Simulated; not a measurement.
# RhGe: electrical resistivity against temperature

RhGe (space group Pnma, No. 62); a = 5.631 Å, b = 3.327 Å and c = 6.362 Å. Computed with PBEsol: phonons by linear response on 2 × 4 × 2 wavevectors and couplings interpolated to a 12 × 16 × 8 mesh, at the computed lattice constants.

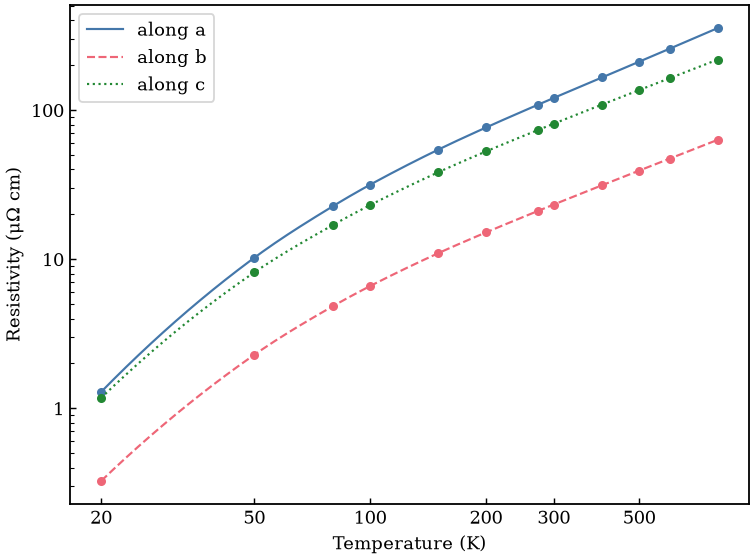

At 300 K scattering by phonons gives 121 μΩ cm along a, 23.3 μΩ cm along b and 81.2 μΩ cm along c. Above room temperature the resistivity along a rises as T to the power 1.10, almost in proportion to T. Between the two finest meshes of electron states the mean over directions at 300 K still changes by 8 %. Impurities, defects and surfaces, which add to the resistivity of a real sample, are left out.

The run (DFPT phonons and electron-phonon coupling, PBEsol, GeRh, 8 atoms, k-mesh 6×12×6, cutoff 420 eV, q-mesh 2×4×2, dense mesh 12×16×8) took 3.7 min on 1 × NVIDIA GB200 (shared by up to 2 runs) with 16 threads of Arm Neoverse V2, shared host.
